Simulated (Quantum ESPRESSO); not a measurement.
## Hf (Hafnium): functionals and potentials for phonons

Aim: how far do the phonons of Hf (Hafnium) hang on the functional and the potentials?

Program: Quantum ESPRESSO 7.5. Level of theory: DFT LDA, scalar-relativistic, plane waves, PseudoDojo norm-conserving pseudopotentials. Results are calculated unless marked as measured.

## (1) The structure

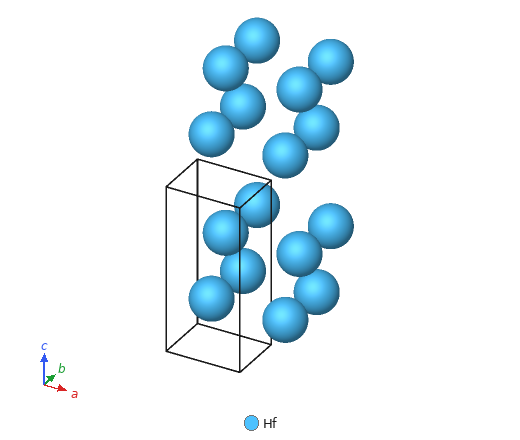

The cell as given, slightly off an axis (hafnium blue). 2×2×2 cells are drawn.

Structure file:

```cif
data_structure
_symmetry_space_group_name_H-M 'P 1'
_symmetry_Int_Tables_number 1
_cell_length_a 3.1967
_cell_length_b 3.1967
_cell_length_c 5.0578
_cell_angle_alpha 90.000
_cell_angle_beta 90.000
_cell_angle_gamma 120.000
_cell_volume 44.76
loop_
_atom_site_label
_atom_site_type_symbol
_atom_site_fract_x
_atom_site_fract_y
_atom_site_fract_z
_atom_site_occupancy
Hf1 Hf 0.33333 0.66667 0.25000 1
Hf2 Hf 0.66667 0.33333 0.75000 1
```

## (2) A probe with smearing

A cheap run with smearing and empty bands tells whether the crystal has a gap, which decides between fixed occupations and smearing later on.

probe.in

```
&CONTROL
  calculation = 'scf'
  prefix      = 'x'
  outdir      = './tmp'
  pseudo_dir  = './pseudo'
  tprnfor     = .true.
  tstress     = .true.
  verbosity   = 'high'
/
&SYSTEM
  ibrav       = 0
  nat         = 2
  ntyp        = 1
  ecutwfc     = 58.0
  occupations = 'smearing'
  smearing    = 'gaussian'
  degauss     = 0.01
/
&ELECTRONS
  conv_thr         = 1.0d-07
  mixing_beta      = 0.7
  electron_maxstep = 100
/
ATOMIC_SPECIES
 Hf    178.4900  Hf.upf
CELL_PARAMETERS angstrom
     3.196700000    0.000000000    0.000000000
    -1.598350000    2.768423408    0.000000000
     0.000000000    0.000000000    5.057800000
ATOMIC_POSITIONS crystal
 Hf     0.333333333   0.666666667   0.250000000
 Hf     0.666666667   0.333333333   0.750000000
K_POINTS automatic
 6 6 4 0 0 0
```

The run is started by

```bash
> OMP_NUM_THREADS=1 mpirun -n 4 pw.x -nk 4 -in probe.in > probe.out
```

The log of the run:

```text
[banners, grids, parts of the stress and lines that vanish by symmetry left out]
Program PWSCF v.7.5
     Message from routine setup:
     using ibrav=0 with symmetry is DISCOURAGED, use correct ibrav instead
[...]
kinetic-energy cutoff     =      58.0000  Ry
     charge density cutoff     =     232.0000  Ry
     scf convergence threshold =      1.0E-07
[...]
Exchange-correlation= SLA  PW   NOGX NOGC
                           (   1   4   0   0   0   0   0)
[...]
24 Sym. Ops., with inversion, found (12 have fractional translation)
[...]
(     0          1          0      )
                  (     0          0          1      )
[...]
(  0.0000000  1.0000000  0.0000000 )
                  (  0.0000000  0.0000000  1.0000000 )
[...]
(     0         -1          0      )       ( -0.0000000 )
[...]
(  0.0000000  0.0000000  1.0000000 )
[...]
(    -1          0          0      )
                  (     0          0          1      )
[...]
( -0.8660254 -0.5000000  0.0000000 )
                  (  0.0000000  0.0000000  1.0000000 )
[...]
number of k points=    21  Gaussian smearing, width (Ry)=  0.0100
[...]
End of self-consistent calculation
[...]
the Fermi energy is    14.3076 ev
!    total energy              =    -225.77989458 Ry
[...]
convergence has been achieved in   5 iterations
[...]
atom    1 type  1   force =    -0.00000000   -0.00000000    0.00000000
     atom    2 type  1   force =     0.00000000    0.00000000    0.00000000
[...]
Total force =     0.000000     Total SCF correction =     0.000000
[...]
total   stress  (Ry/bohr**3)                   (kbar)     P=      -85.94
[...]
XML data file, charge density, pseudopotentials, collected wavefunctions

   JOB DONE.
```

Run time: 10 s. Hardware: 4 MPI ranks of Intel Xeon at 2.70GHz, shared host.

This step gave:

* volume per atom: 22.38 Å³
* pressure: -8.594 GPa
* gap on the k-mesh: 0 eV

No gap opens on this mesh, so smearing is kept; the start stands at -8.6 GPa.

## (3) Relaxing the cell and atoms

The relaxation runs at a cutoff a fifth above that of the response, since stress converges more slowly with the basis than frequencies do. Forces and stress are brought to rest with tight thresholds.

relax.in

```
&CONTROL
  calculation   = 'vc-relax'
  prefix        = 'x'
  outdir        = './tmp'
  pseudo_dir    = './pseudo'
  tprnfor       = .true.
  tstress       = .true.
  forc_conv_thr = 2.0d-05
  etot_conv_thr = 1.0d-07
  nstep         = 40
/
&SYSTEM
  ibrav       = 0
  nat         = 2
  ntyp        = 1
  ecutwfc     = 70
  occupations = 'smearing'
  smearing    = 'mv'
  degauss     = 0.02
/
&ELECTRONS
  conv_thr         = 1.0d-11
  mixing_beta      = 0.7
  electron_maxstep = 100
/
&IONS
/
&CELL
  press_conv_thr = 0.2
/
ATOMIC_SPECIES
 Hf    178.4900  Hf.upf
CELL_PARAMETERS angstrom
     3.196700000    0.000000000    0.000000000
    -1.598350000    2.768423408    0.000000000
     0.000000000    0.000000000    5.057800000
ATOMIC_POSITIONS crystal
 Hf     0.333333333   0.666666667   0.250000000
 Hf     0.666666667   0.333333333   0.750000000
K_POINTS automatic
 15 15 8 0 0 0
```

The run is started by

```bash
> OMP_NUM_THREADS=1 mpirun -n 4 pw.x -nk 4 -in relax.in > relax.out
```

The log of the run:

```text
[banners, grids, parts of the stress and lines that vanish by symmetry left out]
[banner, memory and clock lines left out]
Program PWSCF v.7.5

[...]
kinetic-energy cutoff     =      70.0000  Ry
     charge density cutoff     =     280.0000  Ry
     scf convergence threshold =      1.0E-11
[...]
energy convergence thresh.=      1.0E-07
     force convergence thresh. =      2.0E-05
     press convergence thresh. =      2.0E-01
     Exchange-correlation= SLA  PW   NOGX NOGC
                           (   1   4   0   0   0   0   0)
[...]
24 Sym. Ops., with inversion, found (12 have fractional translation)
[...]
number of k points=   135  Marzari-Vanderbilt smearing, width (Ry)=  0.0200
[...]
End of self-consistent calculation
[...]
the Fermi energy is    14.2521 ev
!    total energy              =    -225.78134658 Ry
[...]
convergence has been achieved in   8 iterations
[...]
atom    1 type  1   force =     0.00000000    0.00000000    0.00000000
     atom    2 type  1   force =     0.00000000    0.00000000    0.00000000
     Total force =     0.000000     Total SCF correction =     0.000000
[...]
total   stress  (Ry/bohr**3)                   (kbar)     P=      -87.83
[...]
number of bfgs steps    =   0
[...]
CELL_PARAMETERS (angstrom)
[...]
ATOMIC_POSITIONS (crystal)
Hf               0.3333333330        0.6666666670        0.2500000000
Hf               0.6666666670        0.3333333330        0.7500000000
[...]
New effective cutoffs (rho, wfc):  288.55   72.19
[...]
End of self-consistent calculation
[...]
the Fermi energy is    15.0129 ev
!    total energy              =    -225.78737796 Ry
[...]
convergence has been achieved in   6 iterations
[...]
atom    1 type  1   force =     0.00000000    0.00000000   -0.00000000
     atom    2 type  1   force =     0.00000000   -0.00000000    0.00000000
     Total force =     0.000000     Total SCF correction =     0.000000
[...]
total   stress  (Ry/bohr**3)                   (kbar)     P=      -43.76
[...]
number of bfgs steps    =   1
[...]
CELL_PARAMETERS (angstrom)
[...]
ATOMIC_POSITIONS (crystal)
Hf               0.3333333330        0.6666666670        0.2500000000
Hf               0.6666666670        0.3333333330        0.7500000000
[...]
New effective cutoffs (rho, wfc):  296.96   74.30
[...]
End of self-consistent calculation
[...]
the Fermi energy is    15.7643 ev
!    total energy              =    -225.78903310 Ry
[...]
convergence has been achieved in   8 iterations
[...]
atom    1 type  1   force =    -0.00000000    0.00000000   -0.00000000
     atom    2 type  1   force =     0.00000000   -0.00000000    0.00000000
     Total force =     0.000000     Total SCF correction =     0.000000
[...]
total   stress  (Ry/bohr**3)                   (kbar)     P=        5.09
[...]
number of bfgs steps    =   2
[...]
CELL_PARAMETERS (angstrom)
[...]
ATOMIC_POSITIONS (crystal)
[...]
New effective cutoffs (rho, wfc):  296.02   74.05
[...]
End of self-consistent calculation
[...]
the Fermi energy is    15.6862 ev
!    total energy              =    -225.78905431 Ry
[...]
total   stress  (Ry/bohr**3)                   (kbar)     P=       -0.11
[...]
number of bfgs steps    =   4
[...]
CELL_PARAMETERS (angstrom)
[...]
ATOMIC_POSITIONS (crystal)
[...]
New effective cutoffs (rho, wfc):  295.98   74.04
[...]
the Fermi energy is    15.6892 ev
!    total energy              =    -225.78905578 Ry
[...]
convergence has been achieved in   4 iterations
[...]
atom    1 type  1   force =    -0.00000000    0.00000000   -0.00000000
     atom    2 type  1   force =     0.00000000   -0.00000000    0.00000000
     Total force =     0.000000     Total SCF correction =     0.000000
[...]
total   stress  (Ry/bohr**3)                   (kbar)     P=       -0.06
[...]
number of bfgs steps    =   5
[...]
CELL_PARAMETERS (angstrom)
[...]
ATOMIC_POSITIONS (crystal)
[...]
New effective cutoffs (rho, wfc):  295.94   74.07
[...]
the Fermi energy is    15.6901 ev
!    total energy              =    -225.78905627 Ry
[...]
convergence has been achieved in   5 iterations
[...]
atom    1 type  1   force =     0.00000000    0.00000000   -0.00000000
     atom    2 type  1   force =    -0.00000000   -0.00000000    0.00000000
     Total force =     0.000000     Total SCF correction =     0.000000
[...]
total   stress  (Ry/bohr**3)                   (kbar)     P=       -0.01
[...]
number of bfgs steps    =   6
[...]
CELL_PARAMETERS (angstrom)
[...]
ATOMIC_POSITIONS (crystal)
[...]
New effective cutoffs (rho, wfc):  295.92   74.08
[...]
End of self-consistent calculation
[...]
the Fermi energy is    15.6903 ev
!    total energy              =    -225.78905629 Ry
[...]
convergence has been achieved in   4 iterations
[...]
atom    1 type  1   force =     0.00000000    0.00000000   -0.00000000
     atom    2 type  1   force =    -0.00000000   -0.00000000    0.00000000
     Total force =     0.000000     Total SCF correction =     0.000000
[...]
total   stress  (Ry/bohr**3)                   (kbar)     P=        0.00
[...]
bfgs converged in   8 scf cycles and   7 bfgs steps
[...]
End of BFGS Geometry Optimization
     Final enthalpy           =    -225.7890562909 Ry
     File ./tmp/x.bfgs deleted, as requested
[...]
CELL_PARAMETERS (angstrom)
[...]
ATOMIC_POSITIONS (crystal)
Hf               0.3333333330        0.6666666670        0.2500000000
Hf               0.6666666670        0.3333333330        0.7500000000
[...]
Final scf calculation at the relaxed structure.
[...]
kinetic-energy cutoff     =      70.0000  Ry
     charge density cutoff     =     280.0000  Ry
     scf convergence threshold =      1.0E-13
[...]
press convergence thresh. =      2.0E-01
     Exchange-correlation= SLA  PW   NOGX NOGC
                           (   1   4   0   0   0   0   0)
[...]
24 Sym. Ops., with inversion, found (12 have fractional translation)
[...]
number of k points=   135  Marzari-Vanderbilt smearing, width (Ry)=  0.0200
[...]
c_bands:  1 eigenvalues not converged
     c_bands:  1 eigenvalues not converged
     c_bands:  1 eigenvalues not converged
     c_bands:  1 eigenvalues not converged
     c_bands:  1 eigenvalues not converged
     c_bands:  1 eigenvalues not converged
[...]
End of self-consistent calculation
[...]
the Fermi energy is    15.6903 ev
!    total energy              =    -225.78904022 Ry
[...]
convergence has been achieved in   9 iterations
[...]
atom    1 type  1   force =     0.00000000    0.00000000   -0.00000000
     atom    2 type  1   force =    -0.00000000   -0.00000000    0.00000000
     Total force =     0.000000     Total SCF correction =     0.000000
[...]
total   stress  (Ry/bohr**3)                   (kbar)     P=       -0.05
[...]
XML data file, charge density, pseudopotentials, collected wavefunctions
```

Wall time 5.2 min (4 MPI ranks).

Step by step:

| step | energy less that of the first step (eV) | largest force (eV/Å) | pressure (GPa) | volume (Å³) |
| --- | --- | --- | --- | --- |
| 1 | 0.0000 | 0.0000 | -8.78 | 44.76 |
| 2 | -0.0821 | 0.0000 | -4.38 | 42.79 |
| 3 | -0.1046 | 0.0000 | 0.51 | 40.99 |
| 4 | -0.1049 | 0.0000 | -0.03 | 41.17 |
| 5 | -0.1049 | 0.0000 | -0.01 | 41.17 |
| 6 | -0.1049 | 0.0000 | -0.01 | 41.16 |
| 7 | -0.1049 | 0.0000 | 0.00 | 41.16 |
| 8 | -0.1049 | 0.0000 | 0.00 | 41.16 |
| 9 | -0.1047 | 0.0000 | -0.01 | 41.16 |

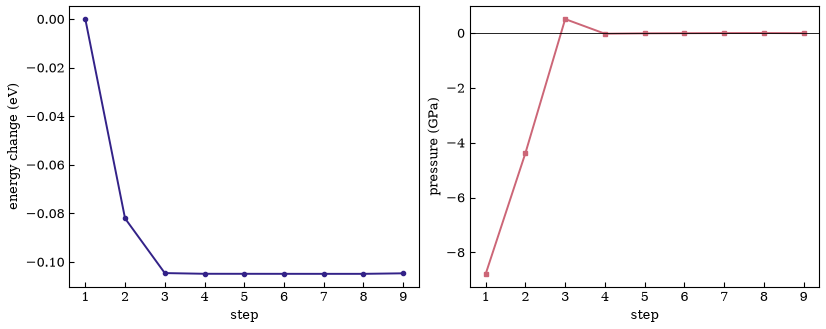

Energy and pressure along the relaxation.

| conventional cell, symmetrised | before | after | change |
| --- | --- | --- | --- |
| a (Å) | 3.197 | 3.107 | -2.8 % |
| b (Å) | 3.197 | 3.107 | -2.8 % |
| c (Å) | 5.058 | 4.922 | -2.7 % |
| volume (Å³/atom) | 22.38 | 20.58 | -8.0 % |

Final coordinates:

```
Hf
1.0
     3.10742    0.00000    0.00000
    -1.55371    2.69111    0.00000
     0.00000    0.00000    4.92199
Hf
2
Direct
  0.33333 0.66667 0.25000
  0.66667 0.33333 0.75000
```

The last row of the table of steps is pw.x's closing run on a basis chosen anew for the final cell, so its energy can jump.

Read from the output:

```yaml
volume_per_atom: 20.58 Å³
pressure: -0.005 GPa
```

The volume changes by -8.0 % from the cell with which this run began.

## (4) Self-consistent run for the response

Perturbation theory inherits every error of the wavefunctions, so the threshold is set near the limit of the arithmetic. Smearing stays on, as the first look found no gap above 0.3 eV.

scf.in

```
&CONTROL
  calculation = 'scf'
  prefix      = 'x'
  outdir      = './tmp'
  pseudo_dir  = './pseudo'
  tprnfor     = .true.
  tstress     = .true.
/
&SYSTEM
  ibrav       = 0
  nat         = 2
  ntyp        = 1
  ecutwfc     = 58.0
  occupations = 'smearing'
  smearing    = 'mv'
  degauss     = 0.02
/
&ELECTRONS
  conv_thr         = 1.0d-12
  mixing_beta      = 0.7
  electron_maxstep = 100
/
ATOMIC_SPECIES
 Hf    178.4900  Hf.upf
CELL_PARAMETERS angstrom
     3.107421206    0.000000000    0.000000000
    -1.553710603    2.691105705    0.000000000
     0.000000000    0.000000000    4.921992016
ATOMIC_POSITIONS crystal
 Hf     0.333333333   0.666666667   0.250000000
 Hf     0.666666667   0.333333333   0.750000000
K_POINTS automatic
 15 15 8 0 0 0
```

The run is started by

```bash
> OMP_NUM_THREADS=1 mpirun -n 4 pw.x -nk 4 -in scf.in > scf.out
```

The log of the run:

```text
[banners, grids, parts of the stress and lines that vanish by symmetry left out]
[banner, memory and clock lines left out]
Program PWSCF v.7.5

[...]
kinetic-energy cutoff     =      58.0000  Ry
     charge density cutoff     =     232.0000  Ry
     scf convergence threshold =      1.0E-12
[...]
Exchange-correlation= SLA  PW   NOGX NOGC
                           (   1   4   0   0   0   0   0)
[...]
24 Sym. Ops., with inversion, found (12 have fractional translation)
[...]
number of k points=   135  Marzari-Vanderbilt smearing, width (Ry)=  0.0200
[...]
End of self-consistent calculation
[...]
the Fermi energy is    15.6903 ev
!    total energy              =    -225.78897308 Ry
[...]
convergence has been achieved in   8 iterations
[...]
atom    1 type  1   force =     0.00000000    0.00000000    0.00000000
     atom    2 type  1   force =     0.00000000   -0.00000000    0.00000000
     Total force =     0.000000     Total SCF correction =     0.000000
[...]
total   stress  (Ry/bohr**3)                   (kbar)     P=       -0.05
[...]
XML data file, charge density, pseudopotentials, collected wavefunctions
```

The job ended after 32 s (4 MPI ranks; 2.1 min of CPU time).

The cell stands at -0.005 GPa, close enough for phonons.

[end of part 1 of 4]

[Host names and launcher messages were left out of these logs when they were recorded.]

[Logs are printed without paths, hosts, clocks, repeated set-up lines and the standing remarks that a program may print on its own settings, such as how far it seeks lower states.]

[Hosts, paths, dates, database ids (printed as entryN), source tags and the programs' standing remarks are cut or masked in the printed files.]
